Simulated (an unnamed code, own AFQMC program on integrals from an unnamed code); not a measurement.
**CH2Si (triplet): quantum Monte Carlo beside coupled cluster at distance Si1–C2 = 1.954 Å, cc-pVDZ**

Aim: compute CH2Si (triplet) with auxiliary-field quantum Monte Carlo on the same integrals as coupled cluster, and set the energies side by side.

Computed with the unnamed code, Gaussian basis, and an in-house AFQMC program on its integrals; all values are calculated. Level: cc-pVDZ, frozen cores.

The runs, in order: PBE (unrestricted); r2SCAN (unrestricted); PBE0 (unrestricted); B3LYP (unrestricted); wB97M-V (unrestricted); B2PLYP (unrestricted); CCSD(T) on UHF; CCSDT(Q) on UHF; Phaseless AFQMC, CISD trial on UHF; Phaseless AFQMC, single-determinant trial on UHF; Free-projection AFQMC, CISD trial on UHF.

1 further run of the same task is left out (it didn't finish). Runs told in other sessions of the task aren't counted.

**1. The geometry**

The geometry derives from a PBE0/def2-TZVP stationary point (not a proven minimum). One bond is set to the value named and the two fragments are kept rigid.

4 atoms, charge 0, spin multiplicity 3.

Atoms are counted from 1 here; the program's logs count them from 0.

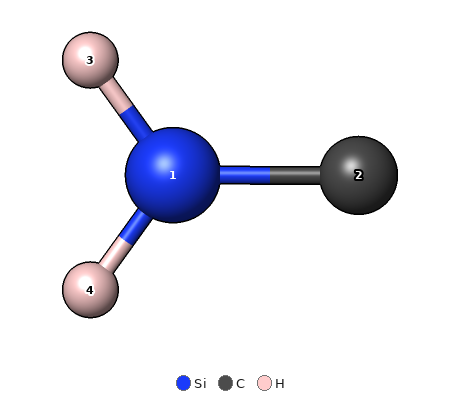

The geometry (silicon blue, carbon dark grey, hydrogen pink); atoms are numbered from 1 in the order of the file.

**2. PBE (unrestricted)**

The input, in.yaml:

```yaml
crystal:
  periodic: [false, false, false]
  atoms:
    - {symbol: Si, position_ang: [0.000000, 0.000000, 0.515651]}
    - {symbol: C, position_ang: [0.000000, 0.000000, -1.438349]}
    - {symbol: H, position_ang: [0.000000, 1.212489, 1.385627]}
    - {symbol: H, position_ang: [0.000000, -1.212489, 1.385627]}
basis:
  gaussian: {orbitals: cc-pVDZ}
magnetization: {spin_polarized: true, initial_magnetization: 2}
hamiltonian: {xc: {name: PBE}}
output: {orbitals: {seedname: orbitals}}
```

Launch:

```sh
> dft run in.yaml --threads 1 --pin off --events-out ev --progress --plain --max-ram 1382MiB
```

Log:

```text
Functional definition: PBE
  name "PBE"
  cite "Perdew, Burke & Ernzerhof, Phys. Rev. Lett. 77, 3865 (1996) doi:10.1103/PhysRevLett.77.3865"
  parent pbe
  parameter kappa = 0.804
  parameter beta = 0.06672455060314922
  exchange = pbe_x(kappa = kappa, mu = beta*pi^2/3)
  correlation = pbe_c(beta = beta)
534 factors; their error is unknown
mean field evaluation 1: about -8931.8001 eV, gradient 2.1e1 eV
mean field evaluation 2: about -8900.0938 eV, gradient 5.7e1 eV
mean field evaluation 4: about -8934.9373 eV, gradient 3.5e0 eV
mean field evaluation 8: about -8935.0515 eV, gradient 5.8e-2 eV
mean field evaluation 16: about -8935.0402 eV, gradient 4.5e-5 eV
mean field evaluation 32: about -8933.4161 eV, gradient 1.1e1 eV
mean field evaluation 64: about -8931.6238 eV, gradient 1.1e0 eV
mean field -8935.04023067 eV, -328.3566720892 hartree, gradient 1.8e-5 eV, S^2 2.004969; 10 other end points of the search recorded, 0 dependent functions left out
reference -8935.04025784 eV, -328.3566730877 hartree; 12, 10 occupied and 30, 32 virtual orbitals, 534 factors
Total energy: -8935.04025784 eV, -328.3566730877 hartree
```

Run time: 6 s. Hardware: 1 thread of Intel Xeon Platinum 8259CL at 2.50GHz (Skylake/Cascade Lake), shared host.

From the report: ⟨S²⟩ of the determinant 2.005 (pure triplet: 2.00).

**3. r2SCAN (unrestricted)**

Changes to in.yaml since step 2:

```diff
@@ -10,3 +10,2 @@
 magnetization: {spin_polarized: true, initial_magnetization: 2}
-hamiltonian: {xc: {name: PBE}}
-output: {orbitals: {seedname: orbitals}}
+hamiltonian: {xc: {name: r2SCAN}}
```

The command is unchanged.

Log:

```text
Functional definition: r2SCAN
  name "r2SCAN"
  cite "Furness, Kaplan, Ning, Perdew & Sun, J. Phys. Chem. Lett. 11, 8208 (2020) doi:10.1021/acs.jpclett.0c02405"
  cite "Furness, Kaplan, Ning, Perdew & Sun, J. Phys. Chem. Lett. 11, 9248 (2020) doi:10.1021/acs.jpclett.0c03077"
  parent r2scan
  parameter k0 = 0.174
  parameter k1 = 0.065
  parameter a1 = 4.9479
  exchange = r2scan_x(k0 = k0, k1 = k1, a1 = a1)
  correlation = r2scan_c
534 factors; their error is unknown
mean field evaluation 1: about -8936.7866 eV, gradient 1.8e1 eV
mean field evaluation 2: about -8913.6526 eV, gradient 5.0e1 eV
mean field evaluation 4: about -8939.1622 eV, gradient 2.0e0 eV
mean field evaluation 8: about -8939.1936 eV, gradient 2.9e-2 eV
mean field evaluation 16: about -8939.1937 eV, gradient 5.8e-5 eV
mean field evaluation 32: about -8939.0574 eV, gradient 9.0e-1 eV
mean field -8939.19365988 eV, -328.5093077976 hartree, gradient 1.5e-5 eV, S^2 2.009837; 3 other end points of the search recorded, 0 dependent functions left out
reference -8939.19366864 eV, -328.5093081194 hartree; 12, 10 occupied and 30, 32 virtual orbitals, 534 factors
Total energy: -8939.19366864 eV, -328.5093081194 hartree
```

It took 6.5 s on 1 thread of Intel Xeon Platinum 8259CL at 2.50GHz (Skylake/Cascade Lake), shared host.

From the report: ⟨S²⟩ of the determinant 2.010 (pure triplet: 2.00).

**4. PBE0 (unrestricted)**

Changes to in.yaml since step 3:

```diff
@@ -10,2 +10,3 @@
 magnetization: {spin_polarized: true, initial_magnetization: 2}
-hamiltonian: {xc: {name: r2SCAN}}
+hamiltonian: {xc: {name: PBE0}}
+output: {orbitals: {seedname: orbitals}}
```

The command is unchanged.

Log:

```text
Functional definition: PBE0
  name "PBE0"
  cite "Adamo & Barone, J. Chem. Phys. 110, 6158 (1999) doi:10.1063/1.478522"
  cite "Perdew, Burke & Ernzerhof, Phys. Rev. Lett. 77, 3865 (1996) doi:10.1103/PhysRevLett.77.3865"
  parent pbe
  parameter a = 0.25
  parameter kappa = 0.804
  parameter beta = 0.06672455060314922
  exchange = (1 - a)*pbe_x(kappa = kappa, mu = beta*pi^2/3) + a*exact_x
  correlation = pbe_c(beta = beta)
402 factors; integrals over basis functions are off by at most 1.3e-3 eV
mean field evaluation 1: about -8934.1529 eV, gradient 1.5e1 eV
mean field evaluation 2: about -8920.6832 eV, gradient 4.0e1 eV
mean field evaluation 4: about -8935.7802 eV, gradient 8.0e-1 eV
mean field evaluation 8: about -8935.8526 eV, gradient 1.6e-1 eV
mean field evaluation 16: about -8935.8536 eV, gradient 5.7e-4 eV
mean field -8935.85363623 eV, -328.3865641922 hartree, gradient 7.6e-6 eV, S^2 2.006025; 1 other end points of the search recorded, 0 dependent functions left out
reference -8935.85365650 eV, -328.3865649372 hartree; 12, 10 occupied and 30, 32 virtual orbitals, 402 factors
Total energy: -8935.85365650 eV, -328.3865649372 hartree
```

Run time: 2.8 s. Hardware: 1 thread of Intel Xeon Platinum 8259CL at 2.50GHz (Skylake/Cascade Lake), shared host.

From the report: ⟨S²⟩ of the determinant 2.006 (pure triplet: 2.00).

**5. B3LYP (unrestricted)**

Changes to in.yaml since step 4:

```diff
@@ -10,3 +10,2 @@
 magnetization: {spin_polarized: true, initial_magnetization: 2}
-hamiltonian: {xc: {name: PBE0}}
-output: {orbitals: {seedname: orbitals}}
+hamiltonian: {xc: {name: B3LYP}}
```

Same command.

Log (excerpt; [...] marks lines left out):

```text
Functional definition: B3LYP
  name "B3LYP"
  cite "Stephens, Devlin, Chabalowski & Frisch, J. Phys. Chem. 98, 11623 (1994) doi:10.1021/j100096a001"
  cite "Becke, Phys. Rev. A 38, 3098 (1988) doi:10.1103/PhysRevA.38.3098"
  cite "Lee, Yang & Parr, Phys. Rev. B 37, 785 (1988) doi:10.1103/PhysRevB.37.785"
  cite "Vosko, Wilk & Nusair, Can. J. Phys. 58, 1200 (1980) doi:10.1139/p80-159"
[...]
402 factors; integrals over basis functions are off by at most 1.3e-3 eV
[...]
mean field -8941.20033588 eV, -328.5830517805 hartree, gradient 1.2e-5 eV, S^2 2.004246; 1 other end points of the search recorded, 0 dependent functions left out
reference -8941.20052259 eV, -328.5830586418 hartree; 12, 10 occupied and 30, 32 virtual orbitals, 402 factors
Total energy: -8941.20052259 eV, -328.5830586418 hartree
```

It took 1.7 s on 1 thread of Intel Xeon Platinum 8259CL at 2.50GHz (Skylake/Cascade Lake), shared host.

From the report: ⟨S²⟩ of the determinant 2.004 (pure triplet: 2.00).

**6. wB97M-V (unrestricted)**

Changes to in.yaml since step 5:

```diff
@@ -10,2 +10,3 @@
 magnetization: {spin_polarized: true, initial_magnetization: 2}
-hamiltonian: {xc: {name: B3LYP}}
+hamiltonian: {xc: {name: wB97M-V}}
+output: {orbitals: {seedname: orbitals}}
```

Launched as before.

Log (excerpt; [...] marks lines left out):

```text
Functional definition: wB97M-V
  name "wB97M-V"
  cite "Mardirossian & Head-Gordon, J. Chem. Phys. 144, 214110 (2016) doi:10.1063/1.4952647"
  cite "Becke, J. Chem. Phys. 107, 8554 (1997) doi:10.1063/1.475007"
  cite "Vydrov & Van Voorhis, J. Chem. Phys. 133, 244103 (2010) doi:10.1063/1.3521275"
  # Of w^i u^j: cxij and so on, Table III.
[...]
  gx(w, u) = 1 - cx + cx01*u + cx10*w
  gss(w, u) = css00 + css04*u^4 + css10*w + css20*w^2 + css43*w^4*u^3
  gos(w, u) = cos00 + cos10*w + (cos20 + cos21*u)*w^2 + (cos60 + cos61*u)*w^6
[...]
      + integral(e_c_pw_mod_opposite_spin*gos(b97_w_opposite, b97_u_opposite)) + vv10(b, c)
402 factors; integrals over basis functions are off by at most 1.3e-3 eV
142 factors; integrals over basis functions are off by at most 1.1e-5 eV
[...]
mean field -8939.34244308 eV, -328.5147754794 hartree, gradient 9.0e-6 eV, S^2 2.003125; 1 other end points of the search recorded, 0 dependent functions left out
reference -8939.34247468 eV, -328.5147766407 hartree; 12, 10 occupied and 30, 32 virtual orbitals, 402 factors
Total energy: -8939.34247468 eV, -328.5147766407 hartree
```

It took 6 s on 1 thread of Intel Xeon Platinum 8259CL at 2.50GHz (Skylake/Cascade Lake), shared host.

From the report: ⟨S²⟩ of the determinant 2.003 (pure triplet: 2.00).

**7. B2PLYP (unrestricted)**

Changes to in.yaml since step 6:

```diff
@@ -10,3 +10,3 @@
 magnetization: {spin_polarized: true, initial_magnetization: 2}
-hamiltonian: {xc: {name: wB97M-V}}
-output: {orbitals: {seedname: orbitals}}
+hamiltonian: {xc: {name: B2PLYP}}
+correlation: {electrons: outside_noble_gas}
```

The command is unchanged.

Log (excerpt; [...] marks lines left out):

```text
Functional definition: B2PLYP
  name "B2PLYP"
  cite "Grimme, J. Chem. Phys. 124, 034108 (2006) doi:10.1063/1.2148954"
  cite "Becke, Phys. Rev. A 38, 3098 (1988) doi:10.1103/PhysRevA.38.3098"
  cite "Lee, Yang & Parr, Phys. Rev. B 37, 785 (1988) doi:10.1103/PhysRevB.37.785"
[...]
402 factors; integrals over basis functions are off by at most 1.3e-3 eV
[...]
mean field -8934.20501947 eV, -328.3259786440 hartree, gradient 4.6e-6 eV, S^2 2.007067; 2 other end points of the search recorded, 0 dependent functions left out
6 core orbitals not correlated: weight in the atoms' cores, before any rotation towards them, 1.000 or more for the frozen orbitals, at most 0.000 for the correlated occupied ones
reference -8934.20513826 eV, -328.3259830093 hartree; 6, 4 occupied and 30, 32 virtual orbitals, 402 factors
second order -6.18835205 eV of doubles, -0.00000000 eV of singles
Total energy: -8935.87599331 eV, -328.3873858000 hartree
```

Wall time 3.6 s (1 thread of Intel Xeon Platinum 8259CL at 2.50GHz (Skylake/Cascade Lake), shared host).

From the report: ⟨S²⟩ of the determinant 2.007 (pure triplet: 2.00).

**8. CCSD(T) on UHF**

Changes to in.yaml since step 7:

```diff
@@ -10,3 +10,2 @@
 magnetization: {spin_polarized: true, initial_magnetization: 2}
-hamiltonian: {xc: {name: B2PLYP}}
-correlation: {electrons: outside_noble_gas}
+correlation: {method: ccsd_t, electrons: outside_noble_gas, hamiltonian_folder: ham}
```

The command is unchanged.

Log (excerpt; [...] marks lines left out):

```text
Functional definition: HF
  name "HF"
  cite "Fock, Z. Phys. 61, 126 (1930) doi:10.1007/BF01340294"
  parent pbe
[...]
402 factors; integrals over basis functions are off by at most 1.3e-3 eV
[...]
mean field -8919.10321236 eV, -327.7709974688 hartree, gradient 2.1e-6 eV, S^2 2.790361; 18 other end points of the search recorded, 0 dependent functions left out
determinant -8919.10321236 eV, -327.7709974688 hartree, with singles and doubles -8924.26418902 eV, -327.9606598629 hartree
determinant -8918.79668431 eV, -327.7597327708 hartree, with singles and doubles -8924.58580090 eV, -327.9724788814 hartree
determinant -8918.79322350 eV, -327.7596055885 hartree, with singles and doubles -8924.60763313 eV, -327.9732812012 hartree
determinant -8918.46990948 eV, -327.7477240172 hartree, with singles and doubles -8924.43147220 eV, -327.9668074065 hartree
[...]
determinant -8919.10321236 eV, -327.7709974688 hartree, with singles and doubles -8924.29664875 eV, -327.9618527361 hartree
determinant -8918.79668431 eV, -327.7597327708 hartree, with singles and doubles -8924.60333286 eV, -327.9731231691 hartree
determinant -8918.79322350 eV, -327.7596055885 hartree, with singles and doubles -8924.60804292 eV, -327.9732962606 hartree
determinant -8918.46990948 eV, -327.7477240172 hartree, with singles and doubles -8924.57001195 eV, -327.9718986482 hartree
[...]
6 core orbitals not correlated: weight in the atoms' cores, before any rotation towards them, 1.000 or more for the frozen orbitals, at most 0.000 for the correlated occupied ones
reference -8918.79322350 eV, -327.7596055885 hartree; 6, 4 occupied and 30, 32 virtual orbitals, 402 factors
second order -4.71699753 eV of doubles, -0.00000000 eV of singles
cycle   1  -5.81481453 eV  change    4.9e-6 eV  update   2.7e-6
perturbative correction -0.21305821 eV, -0.0078297447 hartree
Total energy: -8924.82109624 eV, -327.9811258258 hartree
```

Run time: 13 s. Hardware: 1 thread of Intel Xeon Platinum 8259CL at 2.50GHz (Skylake/Cascade Lake), shared host.

From the report: ⟨S²⟩ of the determinant 2.016 (pure triplet: 2.00); correlation -6.0279 eV; T1 0.026; largest double amplitude 0.07.

This run also writes the integrals to the folder ham.

[end of part 1 of 2]
